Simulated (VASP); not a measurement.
# Ba2CaMoO6: cell size against the level of theory, part 3 of 3

Which functional gives the lattice of Ba2CaMoO6 as experiment finds it, and is a dearer one worth its cost? The start is a cell from a database of measured crystal structures.

VASP 6.6.1, plane waves and PAW; the level of theory is named at each step.

Still holding for the runs below: This run has no spin polarisation, although Mo can carry a moment.

So far. Step 3 (Relaxation with PBEsol): It ends at 14.62 Å³/atom, -0.6 % from the start, with -0.01 GPa left. The conventional cell has a = 8.363 Å. Step 4 (Relaxation with r2SCAN): It ends at 14.93 Å³/atom, +1.5 % from the start, with 0.03 GPa left. The conventional cell has a = 8.421 Å.

## 5. Relaxation with r2SCAN + rVV10

This step: r2SCAN with rVV10; plane waves and PAW (Ba_sv, Ca_sv, Mo_sv, O) (VASP 6.6.1).

LUSE_VDW switches on a nonlocal correlation term for dispersion.

INCAR

```
SYSTEM = Ba2CaMoO6
PREC = Accurate
ENCUT = 560
EDIFF = 1E-06
NELM = 100
ISMEAR = -1
SIGMA = 0.05
LREAL = .FALSE.
ALGO = Normal
METAGGA = R2SCAN
LUSE_VDW = .TRUE.
IVDW_NL = 2
BPARAM = 11.95
CPARAM = 0.0093
LASPH = .TRUE.
NBANDS = 50
LORBIT = 11
LWAVE = .FALSE.
LCHARG = .FALSE.
KPAR = 8
IBRION = 2
NSW = 60
ISIF = 3
EDIFFG = -0.01
```

POSCAR

```
Ba2CaMoO6
1.0
    0.0000000000      4.1900565000      4.1900565000
    4.1900565000      0.0000000000      4.1900565000
    4.1900565000      4.1900565000      0.0000000000
Ba Ca Mo O
2 1 1 6
Direct
    0.2500000000      0.2500000000      0.2500000000
    0.7500000000      0.7500000000      0.7500000000
    0.0000000000      0.0000000000      0.0000000000
    0.5000000000      0.5000000000      0.5000000000
    0.7281400000      0.2718600000      0.2718600000
    0.2718600000      0.7281400000      0.2718600000
    0.2718600000      0.7281400000      0.7281400000
    0.7281400000      0.2718600000      0.7281400000
    0.2718600000      0.2718600000      0.7281400000
    0.7281400000      0.7281400000      0.2718600000
```

KPOINTS

```
Automatic mesh
0
Gamma
4 4 4
0 0 0
```

The projector-augmented-wave data sets are Ba_sv, Ca_sv, Mo_sv and O (PBE family, release 64).

Launch:

```
$ mpirun -np 8 vasp_std
```

The log of the run:

```text
[banner, memory and clock lines left out]
running    8 mpi-ranks, on    1 nodes
[...]
[... a notice as in an earlier step ...]

|                                                                             |
|               ----> ADVICE to this user running VASP <----                  |
|                                                                             |
|     You have switched on vdW-DFT.                                           |
|     This routine was written and supplied by Jiri Klimes. We recommend      |
|     that you carefully read and cite the following publications:            |
|       J. Klimes, D.R. Bowler, A. Michelides                                 |
|          J. Phys.: Cond Matt. 22 022201 (2010)                              |
|       J. Klimes, D.R. Bowler, A. Michelides                                 |
|          Phys. Rev. B. 83, 195131 (2011)                                    |
|     and references therein.                                                 |
[...]
Total rVV10 correction in eV:      1.9082883    80.8734086
Total rVV10 correction in eV:      1.9082883    80.8734086
Total rVV10 correction in eV:      1.9082883    80.8734086
Total rVV10 correction in eV:      1.9082883    80.8734086
Total rVV10 correction in eV:      1.9082860    80.8734086
Total rVV10 correction in eV:      1.9082860    80.8734086
Total rVV10 correction in eV:      1.9082860    80.8734086
Total rVV10 correction in eV:      1.9082860    80.8734086
Total rVV10 correction in eV:      1.9082860    80.8734086
Total rVV10 correction in eV:      1.9082860    80.8734086
Total rVV10 correction in eV:      1.9082860    80.8734086
Total rVV10 correction in eV:      1.9082860    80.8734086
   1 F= -.14929740E+03 E0= -.14929740E+03  d E =-.149297E+03
[... from here on, the cycles between the ionic steps are left out ...]
   2 F= -.14927947E+03 E0= -.14927947E+03  d E =0.179220E-01
   3 F= -.14930613E+03 E0= -.14930613E+03  d E =-.873460E-02
   4 F= -.14930613E+03 E0= -.14930613E+03  d E =-.873208E-02
   5 F= -.14930625E+03 E0= -.14930625E+03  d E =-.121694E-03
 trial-energy change:   -0.000122  1 .order   -0.000117   -0.000233   -0.000000
 step:   0.8716(harm=  0.8717)  dis= 0.00088  next Energy=  -149.306249 (dE=-0.122E-03)
 reached required accuracy - stopping structural energy minimisation
```

The job ended after 9.1 min (8 MPI ranks of Intel Xeon 6975P-C (Granite Rapids), shared host; peak memory 6.5 GiB).

OUTCAR, selected parts (step 5):

```text
  Total        0.0206413      0.0206413      0.0206413      0.0000000     -0.0000000      0.0000000
  in kB        0.2237195      0.2237195      0.2237195      0.0000000     -0.0000000      0.0000000
  external PRESSURE =       0.2237195 kB  Pullay stress =       0.0000000 kB

 POSITION                                       TOTAL-FORCE (eV/Angst)
 -----------------------------------------------------------------------------------
      2.09833      2.09833      2.09833        -0.000000      0.000000     -0.000000
      6.29500      6.29500      6.29500        -0.000000     -0.000000     -0.000000
      0.00000      0.00000      0.00000         0.000000     -0.000000     -0.000000
      4.19667      4.19667      4.19667         0.000000     -0.000000     -0.000000
      2.27548      4.19667      4.19667        -0.004858     -0.000000     -0.000000
      4.19667      2.27548      4.19667         0.000000     -0.004858     -0.000000
      6.11786      4.19667      4.19667         0.004858     -0.000000     -0.000000
      4.19667      6.11786      4.19667         0.000000      0.004858     -0.000000
      4.19667      4.19667      2.27548         0.000000     -0.000000     -0.004858
      4.19667      4.19667      6.11786         0.000000     -0.000000      0.004858
 -----------------------------------------------------------------------------------
    total drift:                               -0.000000     -0.000000      0.000000

  FREE ENERGIE OF THE ION-ELECTRON SYSTEM (eV)
  ---------------------------------------------------
  free  energy   TOTEN  =      -149.3062494249 eV

  energy  without entropy=     -149.3062494248  energy(sigma->0) =     -149.30624942

[... 2 parts as in an earlier step ...]

[... 2 further parts left out ...]
[key lines of the parts left out:]
E-fermi :   3.9029
```

The steps of the relaxation:

```csv
step,energy less that of the first step (eV),largest force (eV/Å),pressure (GPa),volume (Å³)
1,0.0000,0.3171,1.27,147.13
2,0.0179,0.4763,-2.43,149.63
3,-0.0087,0.0184,-0.12,148.02
4,-0.0087,0.0241,-0.09,148.01
5,-0.0089,0.0049,0.02,147.82
```

```csv
"conventional cell, symmetrised",before,after,change
a (Å),8.380,8.393,+0.2 %
b (Å),8.380,8.393,+0.2 %
c (Å),8.380,8.393,+0.2 %
volume (Å³/atom),14.71,14.78,+0.5 %
```

Final coordinates:

```xyz
10
Lattice="0.0000 4.1967 4.1967 4.1967 0.0000 4.1967 4.1967 4.1967 0.0000" Properties=species:S:1:pos:R:3 pbc="T T T"
Ba    2.0983    2.0983    2.0983
Ba    6.2950    6.2950    6.2950
Ca    0.0000    0.0000    0.0000
Mo    4.1967    4.1967    4.1967
O     2.2755    4.1967    4.1967
O     4.1967    2.2755    4.1967
O     6.1179    4.1967    4.1967
O     4.1967    6.1179    4.1967
O     4.1967    4.1967    2.2755
O     4.1967    4.1967    6.1179
```

It ends at 14.78 Å³/atom, +0.5 % from the start, with 0.02 GPa left. The conventional cell has a = 8.393 Å. Against plain r2SCAN, the dispersion term moves a by -0.3 %.

## 6. Relaxation with BLYP + D3(BJ)

This step: BLYP with D3(BJ); plane waves and PAW (Ba_sv, Ca_sv, Mo_sv, O) (VASP 6.6.1).

BLYP comes from molecular chemistry and underbinds dense solids. A dispersion term adds the long-range attraction that semilocal functionals lack. D3 with Becke-Johnson damping keeps a finite attraction at short range.

INCAR

```
SYSTEM = Ba2CaMoO6
PREC = Accurate
ENCUT = 560
EDIFF = 1E-06
NELM = 100
ISMEAR = -1
SIGMA = 0.05
LREAL = .FALSE.
ALGO = Normal
GGA = B5
ALDAX = 1
AGGAX = 1
AGGAC = 1
ALDAC = 0
IVDW = 12
VDW_S6 = 1
VDW_S8 = 2.6996
VDW_A1 = 0.4298
VDW_A2 = 4.2359
NBANDS = 50
LASPH = .TRUE.
LORBIT = 11
LWAVE = .FALSE.
LCHARG = .FALSE.
KPAR = 8
IBRION = 2
NSW = 60
ISIF = 3
EDIFFG = -0.01
```

POSCAR is that of step 5.

KPOINTS is that of step 5.

Launch:

```
$ mpirun -np 8 vasp_std
```

The log of the run:

```text
[banner, memory and clock lines left out]
running    8 mpi-ranks, on    1 nodes
[...]
[... a notice as in an earlier step ...]

 [... a notice as in an earlier step ...]

 LDA part: xc-table for (Slater(with rela. corr.)+VWN5), standard interpolation
 POSCAR, INCAR and KPOINTS ok, starting setup
[...]
entering main loop
       N       E                     dE             d eps       ncg     rms          rms(c)
DAV:   1     0.774033321847E+03    0.77403E+03   -0.45519E+04   800   0.166E+03
DAV:   2    -0.325581700731E+02   -0.80659E+03   -0.77938E+03  1010   0.412E+02
DAV:   3    -0.869919574542E+02   -0.54434E+02   -0.54082E+02   998   0.114E+02
DAV:   4    -0.890534645777E+02   -0.20615E+01   -0.20589E+01  1304   0.182E+01
[...]
DAV:  13    -0.696727194080E+02   -0.64607E-05   -0.11849E-04   952   0.687E-02    0.626E-03
DAV:  14    -0.696727198988E+02   -0.49079E-06   -0.15170E-05  1000   0.194E-02    0.670E-03
DAV:  15    -0.696727194056E+02    0.49318E-06   -0.78445E-07   632   0.471E-03
   1 F= -.75042086E+02 E0= -.75042086E+02  d E =-.750421E+02
[... from here on, the cycles between the ionic steps are left out ...]
   2 F= -.74932669E+02 E0= -.74932669E+02  d E =0.109417E+00
   3 F= -.75116408E+02 E0= -.75116408E+02  d E =-.743218E-01
   4 F= -.75116425E+02 E0= -.75116425E+02  d E =-.743388E-01
   5 F= -.75116484E+02 E0= -.75116484E+02  d E =-.590614E-04
 trial-energy change:   -0.000059  1 .order   -0.000040   -0.000088    0.000007
 step:   0.8441(harm=  0.8099)  dis= 0.00055  next Energy=   -75.116484 (dE=-0.592E-04)
 reached required accuracy - stopping structural energy minimisation
```

The job ended after 1.8 min (8 MPI ranks; peak memory 3.4 GiB).

From OUTCAR (step 6):

```text
 Edisp (eV)   -5.26256

 Edisp (eV)   -5.25883

  Total      -0.00412    -0.00412    -0.00412    -0.00000    -0.00000     0.00000
  in kB      -0.04396    -0.04396    -0.04396    -0.00000    -0.00000     0.00000
  external pressure =       -0.04 kB  Pullay stress =        0.00 kB

 POSITION                                       TOTAL-FORCE (eV/Angst)
 -----------------------------------------------------------------------------------
      2.10994      2.10994      2.10994         0.000000     -0.000000      0.000000
      6.32983      6.32983      6.32983        -0.000000     -0.000000     -0.000000
      4.21988      4.21988      8.43977         0.000000     -0.000000     -0.000000
      4.21988      4.21988      4.21988         0.000000     -0.000000      0.000000
      2.28011      4.21988      4.21988        -0.001156     -0.000000      0.000000
      4.21988      2.28011      4.21988         0.000000     -0.001156      0.000000
      6.15966      4.21988      4.21988         0.001156     -0.000000     -0.000000
      4.21988      6.15966      4.21988         0.000000      0.001156     -0.000000
      4.21988      4.21988      2.28011         0.000000     -0.000000     -0.001156
      4.21988      4.21988      6.15966         0.000000     -0.000000      0.001156
 -----------------------------------------------------------------------------------
    total drift:                               -0.000000     -0.000000      0.000000

  FREE ENERGIE OF THE ION-ELECTRON SYSTEM (eV)
  ---------------------------------------------------
  free  energy   TOTEN  =       -75.1164839319 eV

  energy  without entropy=      -75.1164839316  energy(sigma->0) =      -75.11648393

[... 2 parts as in an earlier step ...]

[... 2 further parts left out ...]
[key lines of the parts left out:]
E-fermi :   4.1945
```

It ends at 15.03 Å³/atom, +2.2 % from the start, with 0.00 GPa left. The conventional cell has a = 8.440 Å.

## 7. Relaxation with optB88-vdW

This step: optB88-vdW; plane waves and PAW (Ba_sv, Ca_sv, Mo_sv, O) (VASP 6.6.1).

optB88-vdW pairs nonlocal correlation with a B88-type exchange refitted to the binding of molecular dimers.

INCAR

```
SYSTEM = Ba2CaMoO6
PREC = Accurate
ENCUT = 560
EDIFF = 1E-06
NELM = 100
ISMEAR = -1
SIGMA = 0.05
LREAL = .FALSE.
ALGO = Normal
GGA = BO
AGGAC = 0
LUSE_VDW = .TRUE.
PARAM1 = 0.1833333333
PARAM2 = 0.22
LASPH = .TRUE.
NBANDS = 50
LORBIT = 11
LWAVE = .FALSE.
LCHARG = .FALSE.
KPAR = 8
IBRION = 2
NSW = 60
ISIF = 3
EDIFFG = -0.01
```

POSCAR is that of step 6.

KPOINTS is that of step 6.

Launch:

```
$ mpirun -np 8 vasp_std
```

The log of the run:

```text
[banner, memory and clock lines left out]
running    8 mpi-ranks, on    1 nodes
[...]
[... a notice as in an earlier step ...]

 [... a notice as in an earlier step ...]

 [... a notice as in an earlier step ...]

 LDA part: xc-table for (Slater+PW92), standard interpolation
 POSCAR, INCAR and KPOINTS ok, starting setup
[...]
entering main loop
       N       E                     dE             d eps       ncg     rms          rms(c)
DAV:   1     0.786235177852E+03    0.78624E+03   -0.45467E+04   800   0.166E+03
DAV:   2    -0.172923799067E+02   -0.80353E+03   -0.77643E+03  1010   0.411E+02
DAV:   3    -0.716292317134E+02   -0.54337E+02   -0.53979E+02  1006   0.114E+02
DAV:   4    -0.736976740076E+02   -0.20684E+01   -0.20658E+01  1304   0.183E+01
[...]
DAV:  13    -0.554676985235E+02   -0.27249E-04   -0.12189E-04   952   0.712E-02    0.905E-03
DAV:  14    -0.554676992544E+02   -0.73089E-06   -0.15134E-05   976   0.195E-02    0.729E-03
DAV:  15    -0.554676987496E+02    0.50475E-06   -0.13867E-06   672   0.686E-03
   1 F= -.55467699E+02 E0= -.55467699E+02  d E =-.554677E+02
[... from here on, the cycles between the ionic steps are left out ...]
   2 F= -.55386521E+02 E0= -.55386521E+02  d E =0.811777E-01
   3 F= -.55519238E+02 E0= -.55519238E+02  d E =-.515390E-01
   4 F= -.55519243E+02 E0= -.55519243E+02  d E =-.515447E-01
   5 F= -.55519362E+02 E0= -.55519362E+02  d E =-.118614E-03
 trial-energy change:   -0.000119  1 .order   -0.000116   -0.000221   -0.000010
 step:   0.9136(harm=  0.9136)  dis= 0.00097  next Energy=   -55.519359 (dE=-0.116E-03)
 reached required accuracy - stopping structural energy minimisation
```

Run time: 8.7 min. Hardware: 8 MPI ranks; peak memory 7.3 GiB.

OUTCAR, selected parts (step 7):

```text
  Total        0.0208903      0.0208903      0.0208903      0.0000000      0.0000000      0.0000000
  in kB        0.2232349      0.2232349      0.2232349      0.0000000      0.0000000      0.0000000
  external PRESSURE =       0.2232349 kB  Pullay stress =       0.0000000 kB

 POSITION                                       TOTAL-FORCE (eV/Angst)
 -----------------------------------------------------------------------------------
      2.10826      2.10826      2.10826         0.000000      0.000000     -0.000000
      6.32479      6.32479      6.32479        -0.000000     -0.000000     -0.000000
      4.21653     -0.00000      4.21653         0.000000     -0.000000     -0.000000
      4.21653      4.21653      4.21653         0.000000     -0.000000     -0.000000
      2.28188      4.21653      4.21653        -0.002460     -0.000000     -0.000000
      4.21653      2.28188      4.21653         0.000000     -0.002460     -0.000000
      6.15117      4.21653      4.21653         0.002460     -0.000000     -0.000000
      4.21653      6.15117      4.21653         0.000000      0.002460     -0.000000
      4.21653      4.21653      2.28188         0.000000     -0.000000     -0.002460
      4.21653      4.21653      6.15117         0.000000     -0.000000      0.002460
 -----------------------------------------------------------------------------------
    total drift:                                0.000000      0.000000     -0.000000

  FREE ENERGIE OF THE ION-ELECTRON SYSTEM (eV)
  ---------------------------------------------------
  free  energy   TOTEN  =       -55.5193620807 eV

  energy  without entropy=      -55.5193620804  energy(sigma->0) =      -55.51936208

[... 2 parts as in an earlier step ...]

[... 2 further parts left out ...]
[key lines of the parts left out:]
E-fermi :   3.6464
```

It ends at 14.99 Å³/atom, +1.9 % from the start, with 0.02 GPa left. The conventional cell has a = 8.433 Å.

## 8. Relaxation with PBEsol + D3(BJ)

This step: PBEsol with D3(BJ); plane waves and PAW (Ba_sv, Ca_sv, Mo_sv, O) (VASP 6.6.1).

Edit INCAR of step 7 so:

```diff
@@ -9,9 +9,6 @@
 ALGO = Normal
-GGA = BO
-AGGAC = 0
-LUSE_VDW = .TRUE.
-PARAM1 = 0.1833333333
-PARAM2 = 0.22
+GGA = PS
+IVDW = 12
+NBANDS = 50
 LASPH = .TRUE.
-NBANDS = 50
 LORBIT = 11
```

POSCAR is that of step 7.

KPOINTS is that of step 7.

Launch:

```
$ mpirun -np 8 vasp_std
```

The log of the run:

```text
[... set-up lines as in an earlier step ...]
 entering main loop
       N       E                     dE             d eps       ncg     rms          rms(c)
[... 15 cycles as in an earlier step ...]
   1 F= -.79293689E+02 E0= -.79293689E+02  d E =-.792937E+02
[...]
2 F= -.79342132E+02 E0= -.79342132E+02  d E =-.484425E-01
[...]
3 F= -.79344264E+02 E0= -.79344264E+02  d E =-.505749E-01
[...]
4 F= -.79341520E+02 E0= -.79341520E+02  d E =0.274366E-02
[...]
5 F= -.79346758E+02 E0= -.79346758E+02  d E =-.249355E-02
[...]
reached required accuracy - stopping structural energy minimisation
```

Elapsed: 41 s, on 8 MPI ranks; peak memory 3.4 GiB; 5.3 min of CPU time.

From OUTCAR (step 8):

```text
 Edisp (eV)   -2.37208

 Edisp (eV)   -2.37709

  Total       0.00819     0.00819     0.00819    -0.00000     0.00000     0.00000
  in kB       0.09175     0.09175     0.09175    -0.00000     0.00000     0.00000
  external pressure =        0.09 kB  Pullay stress =        0.00 kB

 POSITION                                       TOTAL-FORCE (eV/Angst)
 -----------------------------------------------------------------------------------
      2.07561      2.07561      2.07561         0.000000      0.000000     -0.000000
      6.22683      6.22683      6.22683         0.000000      0.000000     -0.000000
      0.00000      0.00000      0.00000         0.000000      0.000000     -0.000000
      4.15122      4.15122      4.15122         0.000000      0.000000     -0.000000
      2.23935      4.15122      4.15122         0.000674      0.000000     -0.000000
      4.15122      2.23935      4.15122         0.000000      0.000674     -0.000000
      6.06309      4.15122      4.15122        -0.000674      0.000000     -0.000000
      4.15122      6.06309      4.15122         0.000000     -0.000674     -0.000000
      4.15122      4.15122      2.23935         0.000000      0.000000      0.000674
      4.15122      4.15122      6.06309         0.000000      0.000000     -0.000674
 -----------------------------------------------------------------------------------
    total drift:                               -0.000000     -0.000000     -0.000000

  FREE ENERGIE OF THE ION-ELECTRON SYSTEM (eV)
  ---------------------------------------------------
  free  energy   TOTEN  =       -79.3467575230 eV

  energy  without entropy=      -79.3467575227  energy(sigma->0) =      -79.34675752

[... 2 parts as in an earlier step ...]

[... 2 further parts left out ...]
[key lines of the parts left out:]
E-fermi :   4.0257
```

It ends at 14.31 Å³/atom, -2.8 % from the start, with 0.01 GPa left. The conventional cell has a = 8.302 Å. Against plain PBEsol, the dispersion term moves a by -0.7 %.

## 9. The cells as a table

This step: relaxed cells at several levels; plane waves and PAW (VASP 6.6.1).

Derived from the runs above.

Lengths are those of the conventional cell; cost is the wall time of each run, as given at its step, times its ranks, without the set-up around it. Results by level, by row:

```csv
level,volume (Å³/atom),change from the start (%),a (Å),cost (core minutes)
LDA,14.22,-3.4,8.285,4.67
PBEsol,14.62,-0.6,8.363,6
r2SCAN,14.93,1.5,8.421,16.4
r2SCAN + rVV10,14.78,0.5,8.393,72.9
BLYP + D3(BJ),15.03,2.2,8.44,14.7
optB88-vdW,14.99,1.9,8.433,69.7
PBEsol + D3(BJ),14.31,-2.8,8.302,5.47
```

## 10. Outcome

```yaml
volume_lda: 14.22 Å³/atom
volume_pbesol: 14.62 Å³/atom
volume_r2scan: 14.93 Å³/atom
volume_r2scan_rvv10: 14.78 Å³/atom
volume_blyp_d3_bj: 15.03 Å³/atom
volume_optb88_vdw: 14.99 Å³/atom
volume_pbesol_d3_bj: 14.31 Å³/atom
```

For Ba2CaMoO6 the levels give volumes between 14.22 Å³/atom (LDA) and 15.03 Å³/atom (BLYP + D3(BJ)), a spread of 5.7 %, while the cost of the finished runs spans a factor of 16. Within 1 % of experiment on every length: PBEsol, r2SCAN, r2SCAN + rVV10, BLYP + D3(BJ), optB88-vdW and PBEsol + D3(BJ). The nearest, PBEsol, is among the cheap ones. Thermal and zero-point expansion, often some tenths of a per cent in length, bear on this order: with the measured lengths lowered by an assumed 0.4 % the nearest is still PBEsol. The costs hold the number of ionic steps as well as the price of the functional. Adding rVV10 to r2SCAN changes the volume by -1.0 % (a by -0.3 %). Adding D3(BJ) to PBEsol changes the volume by -2.2 % (a by -0.7 %). Within 0.02 Å all end in space group Fm-3m; the runs can't lower the symmetry of the start. Magnetism was not tested. Each is a single relaxation on the plane waves of the start cell, so larger changes of volume carry a basis-set error that was not tested here.

Computed beside measured:

| quantity | measured | LDA | PBEsol | r2SCAN | r2SCAN + rVV10 | BLYP + D3(BJ) | optB88-vdW | PBEsol + D3(BJ) |
| --- | --- | --- | --- | --- | --- | --- | --- | --- |
| lattice constant a (Å) | 8.37823 | 8.285 (-1.1 %) | 8.363 (-0.2 %) | 8.421 (+0.5 %) | 8.393 (+0.2 %) | 8.440 (+0.7 %) | 8.433 (+0.7 %) | 8.302 (-0.9 %) |

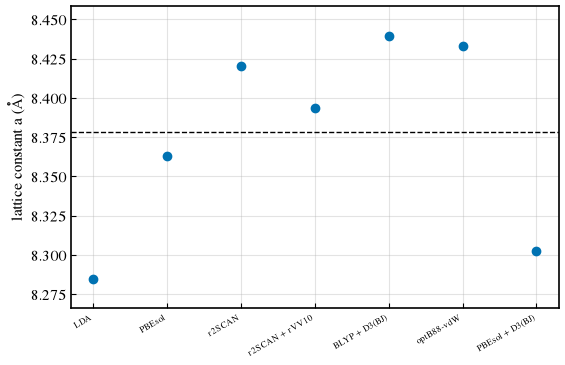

The lattice constant a by level; the dashed line is the measured value.

Measured values from arxiv:2011.00103 (2020).

How well it matches: For the lattice constant a, of the levels listed nearest comes PBEsol (-0.2 %, good agreement) and farthest LDA (-1.1 %, fair agreement). The grades are ours: good and fair within 0.7 and 1.5 % for the lattice constant a. For lattice constants the calculation has a static lattice, without zero-point motion or thermal expansion (measured at up to 300 K).

[Lines on the potential files, build, host, timing and source positions are cut from VASP's logs without a mark.]

[Logs are printed without paths, hosts, clocks, repeated set-up lines and the standing remarks that a program may print on its own settings, such as how far it seeks lower states.]

[Hosts, paths, dates, database ids (printed as entryN), source tags and the programs' standing remarks are cut or masked in the printed files.]

[A measured line is paired with the nearest computed mode of its activity, which favours agreement.]

[In band tables of VASP the shares of atoms and orbitals are scaled to a sum of 1 inside the atoms' spheres.]
